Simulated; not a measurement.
## Electronic structure of Li2S in real space

Input

```
crystal:
  lattice:
    - [0.0, 2.8452833938, 2.8452833938]
    - [2.8452833938, 0.0, 2.8452833938]
    - [2.8452833938, 2.8452833938, 0.0]
  atoms:
    - { symbol: Li, position: [0.2296505332, 0.2296505332, 0.2703494668] }
    - { symbol: Li, position: [0.7296505332, 0.7296505332, 0.7703494668] }
    - { symbol: S, position: [0.0088100624, 0.0088100624, -0.0088100624] }
basis:
  ecutwfc: 520.0
kpoints:
  mp_grid: { grid: [8, 8, 8] }
hamiltonian:
  xc: r2scan
scf:
  occupations: { method: gaussian, width: 0.05 }
output:
  forces: true
  stress: true
  eigenvalues: true
  write_density: true
  write_potential: true
  elf: true
  volumetric_format: npy
```

Command:

```sh
dft run input.yaml --threads 1 --pin off --max-ram 2048MiB --backend cpu --events-out ev --progress --plain --runs-dir out
```

Below, planes, directions and counts refer to the conventional cell (a = 4.02 Å, b = 4.02 Å, c = 5.69 Å, α = 90.00°, β = 90.00°, γ = 90.00°).

Space group I4mm; changed on purpose from its base cell (mode 6 frozen in at -0.116 Å, equal normal strain along x, y and z +0.0000); not relaxed (largest force 0.6 eV/Å).

Computed with DFT r2SCAN, scalar-relativistic, plane waves, PAW.

The density is the valence pseudo-density of a PAW calculation; it isn't the true density close to the nuclei.

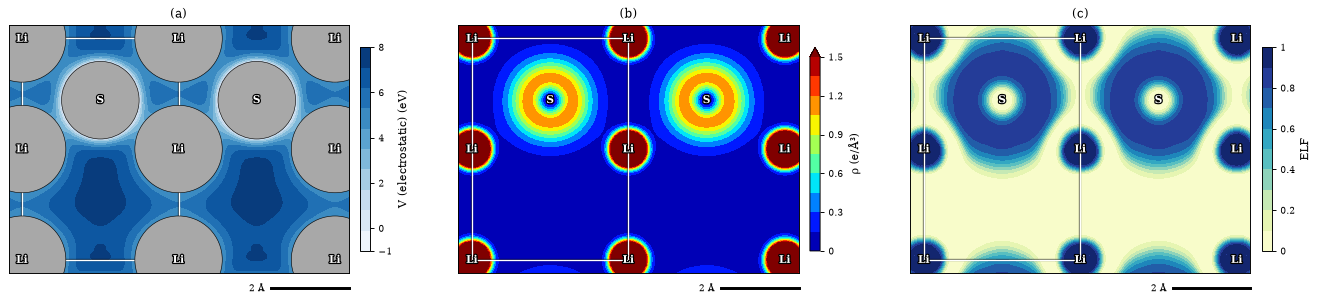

Figure 1. (a) electrostatic potential energy of an electron; (b) valence charge density (pseudo); (c) electron localisation function on the (100) plane of the conventional cell. Grey discs cover the atomic cores in the potential map.

> What do the fields say about this system?

Atoms in the plane: Li and S.
Li–S (2.37 Å): ρ is about 0.34 e/Å³ halfway; the ELF peaks at about 0.90 in the valence shell of S, 0.9 Å from its nucleus, and falls to about 0.05 next to Li: an ionic contact with no shared pair.
Li–S (2.56 Å): ρ at the midpoint is about 0.25 e/Å³; the ELF peaks at about 0.85 in the valence shell of S, 0.9 Å from its nucleus, and falls to about 0 next to Li; a closed-shell, largely ionic contact.
Between the atoms the lowest density in this plane is 0.01 e/Å³.
The features right at Li lie inside the PAW spheres, where the map follows smoothed inner orbitals and isn't to be read closely.
Outside the cores the potential energy rises away from the atoms and is highest about 1.8 Å from the nearest atoms; its zero is arbitrary.

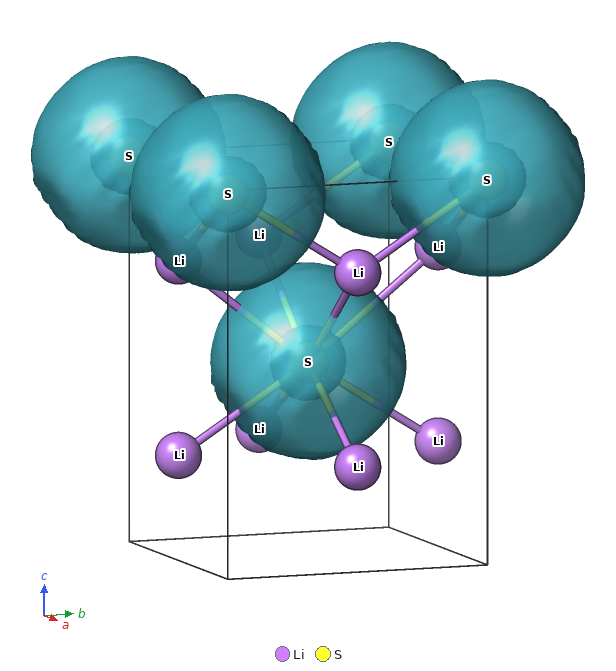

Figure 2. Isosurface of the electron localisation function at 0.7 (cyan), seen slightly off an axis. Core shells and regions of very low density are left out. Sticks mark near contacts.

> Identify the bonds, lone pairs and shells in this picture.

At this value the surface marks out two regions wrapped around S (the valence shell of each), counted in one cell of 6 atoms. Regions shared between cells count once.

> Metal or insulator at this level of theory?

It is gapped, with a Kohn–Sham gap of 3.8 eV on the k-point mesh, an upper bound to the gap of this method.

The r2SCAN single point behind this (3 atoms in its input) needed 10 s of wall time on one thread of Arm Neoverse V1, with a peak memory of 0.44 GiB. The host was shared with other jobs. The program was a development build.
